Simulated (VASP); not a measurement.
**Geometry relaxation, with input and output: CoO (part 1 of 4)**

CoO (4 atoms in the cell), computed with Kohn-Sham DFT of a periodic cell, PBE, VASP PAW PBE potentials, recommended, spin-polarised (VASP 6.6.1).

The structure derives from an entry of the Crystallography Open Database.

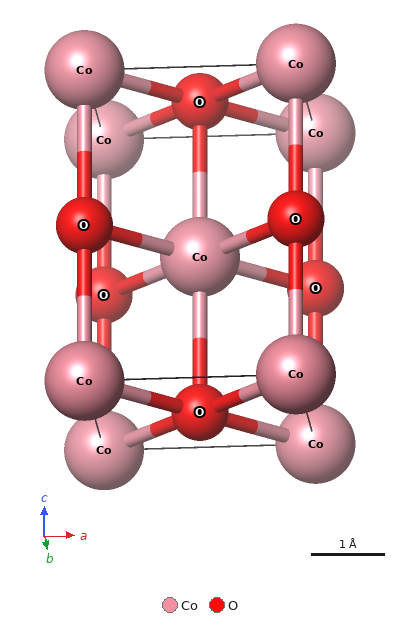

**Figure 1.** The input geometry (ball-and-stick view of the cell of the calculation, seen at an oblique angle). An atom can appear more than once, as a periodic image. Near neighbours in the periodic cell (some may lie outside the picture): Co has 6 O at 2.06 to 2.26 Å; O has 6 Co at 2.06 to 2.26 Å.

INCAR:
```
PREC = Accurate
ENCUT = 520
EDIFF = 1E-7
ISMEAR = 0
SIGMA = 0.02
LREAL = F
LASPH = T
NELM = 120
ALGO = Fast
ISIF = 3
LWAVE = F
LCHARG = F
ISPIN = 2
MAGMOM = 3 -3 0 0
LORBIT = 11
LMAXMIX = 4
GGA = PE
IBRION = 2
NSW = 80
EDIFFG = -0.002
KPAR = 4
```

KPOINTS:
```
Automatic mesh
0
Gamma
  10 10 8
```

POSCAR:
```
CoO                                     
1.0
    0.0000000000      2.0584175492     -2.0584175492
    0.0000000000      2.0584175492      2.0584175492
    4.5101308292     -0.0000000000      0.0000000000
  Co              O             
     2     2
Direct
     0.0000000000000000    0.0000000000000000    0.0000000000000000
     0.5000000000000000    0.5000000000000000    0.5000000000000000
     0.0000000000000000    0.0000000000000000    0.5000000000000000
     0.5000000000000000    0.5000000000000000    0.0000000000000000
```

Machine: 4 threads of Intel Xeon (Granite Rapids), 64 GiB of memory available, shared host.

Launched with:
```bash
cat potpaw_PBE.64/Co/POTCAR potpaw_PBE.64/O/POTCAR > POTCAR
mpirun -np 4 vasp_std > vasp.out
```

OSZICAR:
```
N       E                     dE             d eps       ncg     rms          rms(c)
DAV:   1     0.254135985717E+03    0.25414E+03   -0.14707E+04  8012   0.195E+03
DAV:   2     0.384349510783E+01   -0.25029E+03   -0.23628E+03  8163   0.399E+02
DAV:   3    -0.296254074354E+02   -0.33469E+02   -0.31718E+02  9502   0.162E+02
DAV:   4    -0.311452439154E+02   -0.15198E+01   -0.14909E+01  9510   0.353E+01
DAV:   5    -0.311992337272E+02   -0.53990E-01   -0.53880E-01 10489   0.614E+00    0.219E+01
RMM:   6    -0.279099344724E+02    0.32893E+01   -0.47378E+01  8188   0.762E+01    0.286E+01
RMM:   7    -0.259907524339E+02    0.19192E+01   -0.11894E+01  8118   0.423E+01    0.965E+00
RMM:   8    -0.261007101162E+02   -0.10996E+00   -0.13302E+00  9018   0.672E+00    0.549E+00
RMM:   9    -0.260438411041E+02    0.56869E-01   -0.21053E-01  8875   0.367E+00    0.226E+00
RMM:  10    -0.260563399523E+02   -0.12499E-01   -0.51790E-02  8372   0.229E+00    0.996E-01
RMM:  11    -0.260626227121E+02   -0.62828E-02   -0.15136E-02  8998   0.101E+00    0.795E-01
RMM:  12    -0.260597290951E+02    0.28936E-02   -0.39103E-03  9021   0.524E-01    0.644E-01
RMM:  13    -0.260545086319E+02    0.52205E-02   -0.47549E-03  8345   0.690E-01    0.188E-01
RMM:  14    -0.260555630301E+02   -0.10544E-02   -0.63446E-04  8834   0.272E-01    0.160E-01
RMM:  15    -0.260556306989E+02   -0.67669E-04   -0.20808E-04  9532   0.106E-01    0.134E-01
RMM:  16    -0.260557157854E+02   -0.85086E-04   -0.19971E-04  8876   0.117E-01    0.999E-02
RMM:  17    -0.260557309777E+02   -0.15192E-04   -0.19139E-04  8763   0.119E-01    0.410E-02
RMM:  18    -0.260557326135E+02   -0.16357E-05   -0.43329E-05  8501   0.604E-02    0.132E-02
RMM:  19    -0.260557327790E+02   -0.16552E-06   -0.11530E-05  9435   0.288E-02    0.707E-03
RMM:  20    -0.260557335273E+02   -0.74836E-06   -0.29444E-06  9406   0.134E-02    0.597E-03
RMM:  21    -0.260557337603E+02   -0.23295E-06   -0.14283E-06  8053   0.968E-03    0.141E-03
RMM:  22    -0.260557338817E+02   -0.12139E-06   -0.82902E-07  7159   0.712E-03    0.256E-03
RMM:  23    -0.260557338691E+02    0.12615E-07   -0.14830E-07  4920   0.423E-03
   1 F= -.26055734E+02 E0= -.26055092E+02  d E =-.260557E+02  mag=     0.0000
       N       E                     dE             d eps       ncg     rms          rms(c)
DAV:   1    -0.260560998789E+02   -0.36600E-03   -0.88150E-03  9411   0.117E+00    0.134E-01
RMM:   2    -0.260557853424E+02    0.31454E-03   -0.81616E-04  8126   0.356E-01    0.828E-02
RMM:   3    -0.260557748865E+02    0.10456E-04   -0.51041E-04  8177   0.173E-01    0.635E-02
RMM:   4    -0.260557675969E+02    0.72896E-05   -0.64253E-05  8314   0.914E-02    0.305E-02
RMM:   5    -0.260557702269E+02   -0.26300E-05   -0.16430E-05  8248   0.428E-02    0.219E-02
RMM:   6    -0.260557694489E+02    0.77800E-06   -0.44499E-06  8662   0.192E-02    0.141E-02
RMM:   7    -0.260557673052E+02    0.21437E-05   -0.18205E-06  8067   0.122E-02    0.777E-03
RMM:   8    -0.260557666073E+02    0.69790E-06   -0.12231E-06  7658   0.114E-02    0.485E-03
RMM:   9    -0.260557665161E+02    0.91224E-07   -0.30219E-07  5500   0.587E-03
   2 F= -.26055767E+02 E0= -.26055136E+02  d E =-.326470E-04  mag=     0.0000
       N       E                     dE             d eps       ncg     rms          rms(c)
DAV:   1    -0.260558543961E+02   -0.87789E-04   -0.22642E-03  8951   0.591E-01    0.684E-02
RMM:   2    -0.260557721830E+02    0.82213E-04   -0.20945E-04  8136   0.179E-01    0.410E-02
RMM:   3    -0.260557707453E+02    0.14377E-05   -0.13343E-04  8177   0.876E-02    0.319E-02
RMM:   4    -0.260557687820E+02    0.19633E-05   -0.16145E-05  8319   0.460E-02    0.148E-02
RMM:   5    -0.260557689265E+02   -0.14449E-06   -0.41956E-06  8163   0.213E-02    0.103E-02
RMM:   6    -0.260557687100E+02    0.21654E-06   -0.10429E-06  7383   0.940E-03    0.643E-03
RMM:   7    -0.260557682281E+02    0.48183E-06   -0.38596E-07  5584   0.611E-03    0.349E-03
RMM:   8    -0.260557681431E+02    0.85045E-07   -0.27346E-07  5236   0.519E-03
   3 F= -.26055768E+02 E0= -.26055143E+02  d E =-.342740E-04  mag=    -0.0000
       N       E                     dE             d eps       ncg     rms          rms(c)
DAV:   1    -0.260558985671E+02   -0.13034E-03   -0.46524E-03  8217   0.609E-01    0.812E-02
RMM:   2    -0.260558146513E+02    0.83916E-04   -0.12127E-04  7992   0.135E-01    0.600E-02
RMM:   3    -0.260557696393E+02    0.45012E-04   -0.65707E-05  8042   0.698E-02    0.367E-02
RMM:   4    -0.260557964354E+02   -0.26796E-04   -0.15473E-05  8243   0.393E-02    0.330E-02
RMM:   5    -0.260557936649E+02    0.27705E-05   -0.68121E-06  8141   0.290E-02    0.192E-02
RMM:   6    -0.260557893423E+02    0.43226E-05   -0.31767E-06  8249   0.157E-02    0.106E-02
RMM:   7    -0.260557878205E+02    0.15218E-05   -0.10857E-06  7243   0.883E-03    0.323E-03
RMM:   8    -0.260557877692E+02    0.51315E-07   -0.29674E-07  5150   0.467E-03
   4 F= -.26055788E+02 E0= -.26055151E+02  d E =-.196261E-04  mag=     0.0000
       N       E                     dE             d eps       ncg     rms          rms(c)
DAV:   1    -0.260559558018E+02   -0.16798E-03   -0.67746E-03  8178   0.735E-01    0.973E-02
RMM:   2    -0.260558359875E+02    0.11981E-03   -0.17757E-04  7992   0.164E-01    0.731E-02
RMM:   3    -0.260557701113E+02    0.65876E-04   -0.92841E-05  8041   0.827E-02    0.438E-02
RMM:   4    -0.260558084226E+02   -0.38311E-04   -0.23112E-05  8233   0.477E-02    0.405E-02
RMM:   5    -0.260558055365E+02    0.28860E-05   -0.10930E-05  8126   0.370E-02    0.232E-02
RMM:   6    -0.260557995011E+02    0.60355E-05   -0.51003E-06  8308   0.195E-02    0.131E-02
RMM:   7    -0.260557972690E+02    0.22321E-05   -0.16958E-06  7831   0.109E-02    0.435E-03
RMM:   8    -0.260557971144E+02    0.15455E-06   -0.46953E-07  6020   0.603E-03    0.254E-03
RMM:   9    -0.260557971092E+02    0.52473E-08   -0.13641E-07  4606   0.375E-03
   5 F= -.26055797E+02 E0= -.26055143E+02  d E =-.289661E-04  mag=    -0.0000
       N       E                     dE             d eps       ncg     rms          rms(c)
DAV:   1    -0.260558529946E+02   -0.55880E-04   -0.12751E-03  9419   0.478E-01    0.546E-02
RMM:   2    -0.260558021207E+02    0.50874E-04   -0.14678E-04  8284   0.149E-01    0.313E-02
RMM:   3    -0.260558044228E+02   -0.23021E-05   -0.93992E-05  8299   0.725E-02    0.258E-02
RMM:   4    -0.260558019173E+02    0.25055E-05   -0.98869E-06  8210   0.358E-02    0.111E-02
RMM:   5    -0.260558014770E+02    0.44029E-06   -0.27582E-06  8196   0.158E-02    0.717E-03
RMM:   6    -0.260558014671E+02    0.99130E-08   -0.51036E-07  6145   0.711E-03
   6 F= -.26055801E+02 E0= -.26055140E+02  d E =-.435797E-05  mag=    -0.0000
       N       E                     dE             d eps       ncg     rms          rms(c)
DAV:   1    -0.260558032915E+02   -0.18145E-05   -0.46576E-05  9790   0.896E-02    0.108E-02
RMM:   2    -0.260558008932E+02    0.23983E-05   -0.64126E-06  8368   0.302E-02    0.604E-03
RMM:   3    -0.260558010347E+02   -0.14150E-06   -0.36306E-06  7975   0.135E-02    0.496E-03
RMM:   4    -0.260558009944E+02    0.40279E-07   -0.25412E-07  4933   0.592E-03
   7 F= -.26055801E+02 E0= -.26055140E+02  d E =-.388529E-05  mag=    -0.0000
       N       E                     dE             d eps       ncg     rms          rms(c)
DAV:   1    -0.260558014647E+02   -0.42999E-06   -0.87926E-06  9842   0.410E-02    0.474E-03
RMM:   2    -0.260558010797E+02    0.38506E-06   -0.12919E-06  7807   0.144E-02    0.294E-03
RMM:   3    -0.260558011067E+02   -0.27001E-07   -0.70626E-07  6211   0.652E-03
   8 F= -.26055801E+02 E0= -.26055142E+02  d E =-.399751E-05  mag=    -0.0000
```

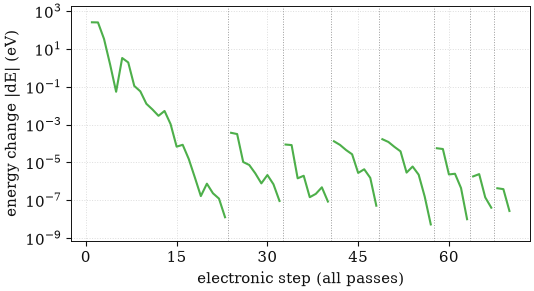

**Figure 2.** Convergence of the self-consistent field: energy change |dE| against the electronic step. Each stretch between dotted lines is the SCF of one geometry step of a relaxation. The 8 ionic steps take 3 to 23 electronic steps each. The density is held fixed in the first few steps, and dE rises again when its update begins.

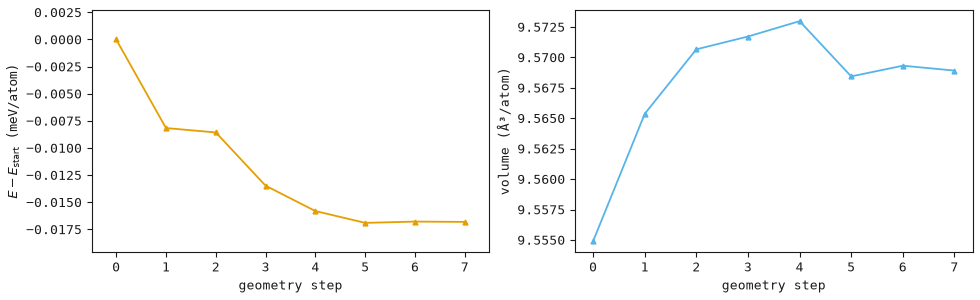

**Figure 3.** Progress of the relaxation, step by step (steps are counted from 0). Over 7 geometry steps the energy falls by next to nothing (0.0 meV per atom). All forces vanish by symmetry, so only the cell relaxes. No atom moves by more than 0.005 Å relative to the cell. Cell: a = b 2.911 → 2.910 Å (0.0 %), c 4.510 → 4.520 Å (+0.2 %). Volume +0.1 %. Distances before and after: Co1–O3 2.255 → 2.260 Å. The space group stays I4/mmm (No. 139). (Atoms are counted from 1 in the order of the input.)

Parts of OUTCAR:
```
PREC = Accurate
   ENCUT = 520
   EDIFF = 1E-7
   ISMEAR = 0
   LREAL = F
   LASPH = T
   NELM = 120
   ISIF = 3
   ISPIN = 2
   LORBIT = 11
   GGA = PE
   IBRION = 2
   NSW = 80
   EDIFFG = -0.002

 ion  position               nearest neighbor table
   1  0.000  0.000  0.000-   4 2.06   4 2.06   4 2.06   4 2.06   3 2.26   3 2.26   2 3.05   2 3.05
                             2 3.05   2 3.05   2 3.05   2 3.05   2 3.05   2 3.05
   2  0.500  0.500  0.500-   3 2.06   3 2.06   3 2.06   3 2.06   4 2.26   4 2.26   1 3.05   1 3.05
                             1 3.05   1 3.05   1 3.05   1 3.05   1 3.05   1 3.05
   3  0.000  0.000  0.500-   2 2.06   2 2.06   2 2.06   2 2.06   1 2.26   1 2.26
   4  0.500  0.500  0.000-   1 2.06   1 2.06   1 2.06   1 2.06   2 2.26   2 2.26

  LATTYP: Found a simple tetragonal cell.
 ALAT       =     2.9110420151
 C/A-ratio  =     1.5493183560

  Lattice vectors:

 A1 = (   0.0000000000,   2.0584175492,  -2.0584175492)
 A2 = (   0.0000000000,   2.0584175492,   2.0584175492)
 A3 = (   4.5101308292,   0.0000000000,   0.0000000000)

Analysis of symmetry for initial positions (statically):
=====================================================================
 Subroutine PRICEL returns following result:

  LATTYP: Found a body centered tetragonal cell.
 ALAT       =     2.9110420151
 C/A-ratio  =     1.5493183560

  Lattice vectors:

 A1 = (  -2.2550654146,   0.0000000000,  -2.0584175492)
 A2 = (  -2.2550654146,   0.0000000000,   2.0584175492)
 A3 = (   2.2550654146,   2.0584175492,   0.0000000000)

   2 primitive cells build up your supercell.

 Routine SETGRP: Setting up the symmetry group for a
 simple tetragonal supercell.

 Subroutine GETGRP returns: Found 16 space group operations
 (whereof 16 operations were pure point group operations)
 out of a pool of 16 trial point group operations.

The static configuration has the point symmetry D_4h.

Analysis of symmetry for dynamics (positions and initial velocities):
=====================================================================
 Subroutine PRICEL returns following result:

  LATTYP: Found a body centered tetragonal cell.
 ALAT       =     2.9110420151
 C/A-ratio  =     1.5493183560

  Lattice vectors:

 A1 = (  -2.2550654146,   0.0000000000,  -2.0584175492)
 A2 = (  -2.2550654146,   0.0000000000,   2.0584175492)
 A3 = (   2.2550654146,   2.0584175492,   0.0000000000)

   2 primitive cells build up your supercell.

 Routine SETGRP: Setting up the symmetry group for a
 simple tetragonal supercell.

 Subroutine GETGRP returns: Found 16 space group operations
 (whereof 16 operations were pure point group operations)
 out of a pool of 16 trial point group operations.

The dynamic configuration has the point symmetry D_4h.

Analysis of structural, dynamic, and magnetic symmetry:
=====================================================================
 Subroutine PRICEL returns following result:

  LATTYP: Found a body centered tetragonal cell.
 ALAT       =     2.9110420151
 C/A-ratio  =     1.5493183560

  Lattice vectors:

 A1 = (  -2.2550654146,   0.0000000000,  -2.0584175492)
 A2 = (  -2.2550654146,   0.0000000000,   2.0584175492)
 A3 = (   2.2550654146,   2.0584175492,   0.0000000000)

   2 primitive cells build up your supercell.

 Routine SETGRP: Setting up the symmetry group for a
 simple tetragonal supercell.

 Subroutine GETGRP returns: Found 16 space group operations
 (whereof 16 operations were pure point group operations)
 out of a pool of 16 trial point group operations.

The overall configuration has the point symmetry D_4h.

 Subroutine INISYM returns: Found 16 space group operations
 (whereof 16 operations are pure point group operations),
 and found     2 'primitive' translations

----------------------------------------------------------------------------------------

                                     Primitive cell

  volume of cell :      19.1098

  direct lattice vectors                    reciprocal lattice vectors
    -2.255065415  0.000000000 -2.058417549    -0.221723058  0.242905041 -0.242905041
    -2.255065415  0.000000000  2.058417549    -0.221723058  0.242905041  0.242905041
     2.255065415  2.058417549  0.000000000     0.000000000  0.485810083  0.000000000

  length of vectors
     3.053261016  3.053261016  3.053261016     0.408860407  0.408860407  0.485810083

  position of ions in fractional coordinates (direct lattice)
     0.000000000  0.000000000  0.000000000
     0.500000000  0.500000000  0.000000000

  ion indices of the primitive-cell ions
   primitive index   ion index
                 1           1
                 2           3

----------------------------------------------------------------------------------------

 KPOINTS: Automatic mesh

Automatic generation of k-mesh.
 Grid dimensions read from file:
 generate k-points for:   10   10    8

 Generating k-lattice:

  Cartesian coordinates                     Fractional coordinates (reciprocal lattice)
     0.000000000  0.024290504 -0.024290504     0.100000000  0.000000000  0.000000000
     0.000000000  0.024290504  0.024290504     0.000000000  0.100000000  0.000000000
     0.027715382  0.000000000  0.000000000     0.000000000  0.000000000  0.125000000

  Length of vectors
     0.034351960  0.034351960  0.027715382

  Shift w.r.t. Gamma in fractional coordinates (k-lattice)
     0.000000000  0.000000000  0.000000000

 Subroutine IBZKPT returns following result:
 ===========================================

 Found    105 irreducible k-points:

 Following reciprocal coordinates:
            Coordinates               Weight
  0.000000  0.000000  0.000000      1.000000
  0.100000  0.000000  0.000000      4.000000
  0.200000  0.000000  0.000000      4.000000
  0.300000  0.000000  0.000000      4.000000
  0.400000  0.000000  0.000000      4.000000
  0.500000  0.000000  0.000000      2.000000
  0.100000  0.100000  0.000000      4.000000
  0.200000  0.100000  0.000000      8.000000
  0.300000  0.100000  0.000000      8.000000
  0.400000  0.100000  0.000000      8.000000
  0.500000  0.100000  0.000000      4.000000
  0.200000  0.200000  0.000000      4.000000
  0.300000  0.200000  0.000000      8.000000
  0.400000  0.200000  0.000000      8.000000
  0.500000  0.200000  0.000000      4.000000
  0.300000  0.300000  0.000000      4.000000
  0.400000  0.300000  0.000000      8.000000
  0.500000  0.300000  0.000000      4.000000
  0.400000  0.400000  0.000000      4.000000
  0.500000  0.400000  0.000000      4.000000
  0.500000  0.500000  0.000000      1.000000
  0.000000  0.000000  0.125000      2.000000
  0.100000  0.000000  0.125000      8.000000
  0.200000  0.000000  0.125000      8.000000
 [... further k-points ...]
```

Timing: the PBE cell relaxation behind this (4 atoms in its input) took 78 s (wall time) on 4 MPI ranks of Intel Xeon 6975P-C (Granite Rapids). The machine was shared, so the time is rough.
